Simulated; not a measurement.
# H_i (8-fold void) (+1) in a 81-atom cell of Be2C (Fm-3m), part 2 of 2

How does the lattice of Be2C (Fm-3m) respond to H_i (8-fold void) at charge +1, and which states lie at the filling edge? The model is a cell of 81 host atoms with 1 H put in.

Plane-wave PAW DFT, PBE; relaxation and single points of a defect supercell at fixed charge in a uniform background.

So far. Step 2 (Relaxing the atoms, PBE): After 60 cycles the residual stands at 0.39, against 0.052 at cycle 31 and a least value of 0.046. The cap of 60 cycles in the input ended the loop.

### Step 4. Single point

Level of this step: plane-wave PAW DFT, PBE; single point of a charged defect supercell on the structure relaxed with PBE.

The relaxed structure is kept and the sampling changed to a 2×2×2 shifted mesh. This run also reports how far each state near the gap is spread.

The sampling is now a 2×2×2 shifted mesh.

The input, qp1.point/input.yaml:

```yaml
crystal:
  checkpoint: "../qp1.relax_smeared.run"
  host: checkpoint
total_charge: 1
basis:
  ecutwfc: 420
  xc_grid: 2
hamiltonian:
  xc: pbe
kpoints:
  mp_grid: { grid: [2, 2, 2], shift: [0.5, 0.5, 0.5] }
scf:
  occupations: { method: fermi_dirac, width: 0.01 }
  max_iter: 60
output:
  forces: true
  eigenvalues: true
  charged_corrections:
    epsilon: 6.98
    static_epsilon: 14.93
    defect_position: [0.166667, 0.833333, 0.833333]
  eigenstates: { localisation: true }
  populations: true
  band_densities: [{ bands: [v1, v1] }, { bands: [c1, c1] }]
  write_density: true
  write_potential: true
  volumetric_format: npy
  elf: true
checkpoint:
  read: "../qp1.relax_smeared.run"
  write: "../qp1.point.run"
  compress: false
  write_wavefunctions: false
  write_every: 100000
```

Run with:

```console
dft run input.yaml --threads 2 --pin off --max-ram 3768MiB --backend cpu --events-out ev --progress --plain --runs-dir out
```

Numbers of over 12 decimals in the logs are rounded to 6 here.

The log of the run:

```text
[...]
crystal.checkpoint: the structure is that of <dir>, a `relax` run, at its step 10: its result, under pbe at a charge of 1 e; 82 atoms read, 0 with a starting moment; crystal.structure_sha256 for this input is
[...]
Crystal: 82 atoms, lattice volume = 547.374 Å³
Basis set: ecut = 420 eV, 10777 PW (Γ), exchange–correlation on 128×128×128 points (8 copies of the dense FFT grid, shifted against one another)
Bands: 190, of which v1, the nominal top of the filled ones, is band 108 counted from 1 (107 counted from 0)
Symmetry: 1 space group operations
[...]
k-points: 4 of 8 (time reversal used)
[...]
iter 1 solved again at ethr=2.09e-3 eV; its pass at ethr=3.10e-3 eV (dr2=4.52e0 eV) is discarded
[...]
SCF iter  11: F=-11825.131611 eV  HF=-11825.131611 eV  |F-HF|=7.53e-9  |Δ(HF+E_count)|=   6.67e-8  Δρ=1.14e-6  dr2=1.08e-8  ethr=4.63e-11  ⟨swp⟩=17.0  Hψ=6761  notcnv=0
SCF 1 converged in 11 iterations: F = -11825.131611 eV  dr2 = 1.08e-8
[...]
SCF converged after 11 iterations
Free energy (F): -11825.131611 eV
[...]
Internal energy: -11825.120188 eV  (E = F + TS)
E sigma→0 (E₀):  -11825.125900 eV
Entropy (-TS):   -0.011423 eV (-0.139 meV/atom)
Fermi energy:    9.311212 eV
[...]
--- Forces (eV/Å), atoms counted from 1 ---
  atom   1  Be     0.17826835     0.15992827     0.16114124
  atom   2  Be    -0.16053385     0.00625951     0.00782005
  [... 5 atoms left out ...]
  atom   8  Be     0.42585957    -0.71780230     0.42639126
  [... 7 atoms left out ...]
  atom  16  Be    -0.41264829     0.70135959    -0.41210694
  [... 3 atoms left out ...]
  atom  20  Be     0.41637031     0.42099291    -0.71041323
  [... 1 atom left out ...]
  atom  22  Be    -0.41822016    -0.41554092     0.70612929
  [... 2 atoms left out ...]
  atom  25  Be     0.75025806     0.75576589     0.74738832
  atom  26  Be    -0.75178903    -0.74776423    -0.75097492
  [... 9 atoms left out ...]
  atom  36  C     -0.01838209    -0.01600843    -0.72259236
  [... 16 atoms left out ...]
  atom  53  Be    -0.71266576     0.41984150     0.41597008
  [... 25 atoms left out ...]
  atom  79  Be     0.70664453    -0.41662741    -0.42022726
  [... 2 atoms left out ...]
  atom  82  H     -0.00050576     0.00121732     0.00025769
  max |Σ_I F_I| component: 5.78e-6 eV/Å
--- Charged-cell corrections in eV (Makov–Payne, q = +1.000 e, ε = 6.980 of the electrons, 14.930 with the ions) ---
[...]
E_corr1          = +0.364204  (monopole, q²α_M/2εL)
  F Makov-Payne    = n/a  (the rows are of the electrons' constant alone; dft place-levels tells what screens the charge)
[...]
--- Band table (eV) ---
[...]
[... further k-points left out ...]
--- Löwdin populations: 82 sites ---
  site symbol       q [e]
     0     Be      0.5490
     1     Be      0.5453
  [... 5 atoms left out ...]
     7     Be      0.5554
  [... 7 atoms left out ...]
    15     Be      0.5554
  [... 3 atoms left out ...]
    19     Be      0.5553
  [... 1 atom left out ...]
    21     Be      0.5554
  [... 2 atoms left out ...]
    24     Be      0.5543
    25     Be      0.5542
  [... 9 atoms left out ...]
    35      C      6.2436
  [... 16 atoms left out ...]
    52     Be      0.5553
  [... 25 atoms left out ...]
    78     Be      0.5554
  [... 2 atoms left out ...]
    81      H      1.3959
  spilling = 0.074495 (of n_electrons = 216.000000)
--- Band densities, each state counted as filled ---
  window                                       electrons  max residual (eV)  cut levels
  bands: [v1, v1]                               2.000000             2.9e-8           1
  bands: [c1, c1]                               2.000000             2.9e-8           1
```

The job ended after 76 s (2 threads of Arm Neoverse V2, shared host; peak memory 1.4 GiB; 2.5 min of CPU time).

Under PBE at a 2×2×2 shifted mesh the largest force component on this structure is 0.76 eV/Å, so it isn't at rest in these settings.

States next to the filling edge at the first k-point, on the run's own zero (eigenstates.tsv). The participation number counts the atoms that a state is spread over, of 82; bands count from 0.

| spin | band | energy (eV) | occupation | participation | largest share on | share |
| --- | --- | --- | --- | --- | --- | --- |
| both | 101 | 8.228 | 2.00 | 41.6 | C81 | 0.05 |
| both | 102 | 8.255 | 2.00 | 36.5 | C27 | 0.08 |
| both | 103 | 8.425 | 2.00 | 54.2 | C18 | 0.03 |
| both | 104 | 8.425 | 2.00 | 54.2 | C81 | 0.03 |
| both | 105 | 8.682 | 2.00 | 51.9 | H82 | 0.04 |
| both | 106 | 9.016 | 2.00 | 12.5 | H82 | 0.25 |
| both | 107 | 9.338 | 0.13 | 46.9 | C69 | 0.03 |
| both | 108 | 9.338 | 0.13 | 46.9 | C69 | 0.03 |
| both | 109 | 11.961 | 0.00 | 79.9 | C57 | 0.01 |
| both | 110 | 11.961 | 0.00 | 79.9 | C24 | 0.02 |
| both | 111 | 12.365 | 0.00 | 74.1 | Be29 | 0.02 |

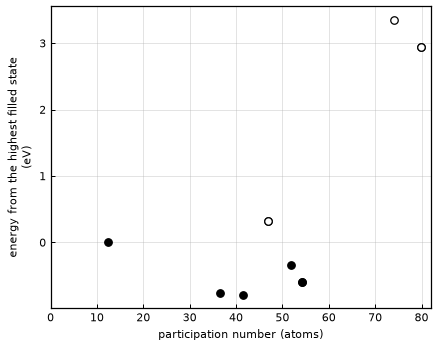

States next to the filling edge at the first k-point: energy against spread. Filled marks are occupied, open marks empty.

Löwdin populations of the atoms near the centre, and their excess over far atoms of the same element, which can also hold differences between inequivalent host sites (the log counts sites from 0):

| atom | distance from the centre (Å) | electrons | excess |
| --- | --- | --- | --- |
| H82 | 0.00 | 1.396 | - |
| Be25 | 1.80 | 0.554 | 0.005 |
| Be26 | 1.80 | 0.554 | 0.005 |
| Be8 | 1.83 | 0.555 | 0.006 |
| Be22 | 1.83 | 0.555 | 0.006 |
| Be79 | 1.83 | 0.555 | 0.006 |
| Be53 | 1.83 | 0.555 | 0.006 |
| Be20 | 1.84 | 0.555 | 0.006 |

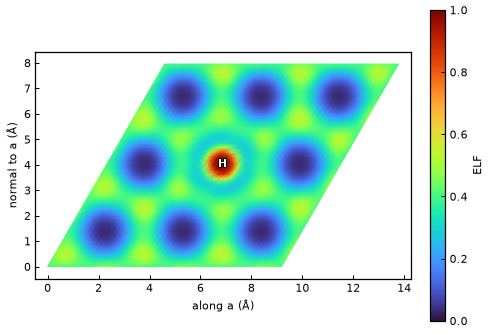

ELF in the ac plane at fractional y = 0.833, through the centre, with atoms of H within 0.45 Å of it. It is the smooth field of the valence electrons, not physical close to the nuclei.

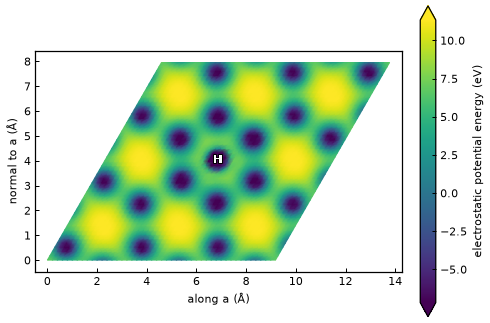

Electrostatic potential energy in the ac plane at fractional y = 0.833, through the centre, with atoms of H within 0.45 Å of it. With pseudopotentials it is smooth inside the atoms' cores, unlike the true potential.

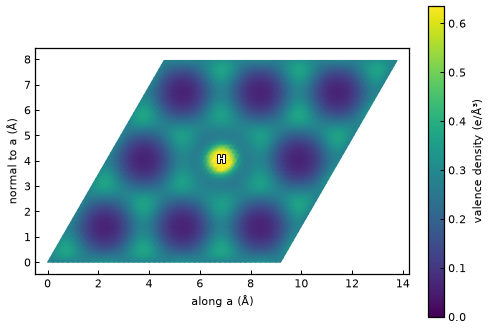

Valence density in the ac plane at fractional y = 0.833, through the centre, with atoms of H within 0.45 Å of it. It is the smooth field of the valence electrons, not physical close to the nuclei.

From the caveats of place-levels on the PBE run of this state at a 2×2×2 shifted mesh, each cut to its opening words:

- charge +1: how wide its charge is, is not read beside other atoms or cores, and a band state would take no correction
- charge +1: a band-filling correction moves a carrier to the host's band edge, which changes its energy by -0.572 eV
- charge +1: the host's ions (past the first shell or, of a walk that freed a part, those that it held) aren't shown at rest: they stand up to 0.022 Å off their sites, 0.13 [...]
- charge +1: its sublattices stand up to 0.0158 Å off the host's, which by the two runs' forces adds about +0.12 eV to its energy against the host's, and moves the band [...]
- charge +1: its displacements don't fall off away from the defect: farther atoms stand 0.016 Å off the host's places

### Step 5. Summary of results

```yaml
charge: +1
total_moment: none, the run has no spin polarisation
energy_gained_in_the_first_finished_relaxation_of_this_state_as_set_up: 4.44 eV, from the start as set up
largest_displacement_from_the_places_given_at_the_start: 0.08 Å
neighbours_of_h82: Be 1.80, Be 1.80, Be 1.83, Be 1.83, Be 1.83, Be 1.83, Be 1.83, Be 1.84 Å
states_at_the_filling_edge: filled in part
```

**Reading.** At charge +1 the cell relaxes by 4.44 eV from its start (a figure that depends in part on that start) in its first finished relaxation; after the last one (PBE) atoms stand up to 0.08 Å from the places given at the start. place-levels (PBE) holds charge +1 at 0 μB, and puts (+1/0) at 0.00 eV (with band filling) above the valence top, with a gap of 1.17 eV. The energy fell by 4.439 eV from the randomly displaced start; against the sites as typed, Be26 ends farthest off, by 0.08 Å, once the mean shift is taken out. Under PBE at a 2×2×2 shifted mesh, some levels at the filling edge are filled in part, under a smearing of 0.01 eV. Under PBE at a 2×2×2 shifted mesh, the place-levels run that reads this state adds a band-filling term of -0.57 eV, which it does where it finds carriers beyond a band edge of the host. Fixed occupations did not converge here, and a width of 0.01 eV did. Filled and empty levels lie under 1 eV apart, and no spin-polarised run was made, so a triplet could lie lower. What this leaves open: PBE makes the gap too small and tends to spread out bound carriers; force components of up to 0.76 eV/Å remain in a run at the final settings.

[Logs are printed without paths, hosts, clocks, repeated set-up lines and the standing remarks that a program may print on its own settings, such as how far it seeks lower states.]

[Hosts, paths, dates, database ids (printed as entryN), source tags and the programs' standing remarks are cut or masked in the printed files.]

[A defect's name tells the site on which it was built; relaxed atoms can leave that site.]

[For some hosts the program warned that the k-mesh of the response run may be too coarse for force constants and the static dielectric constant; such warnings are not shown here.]
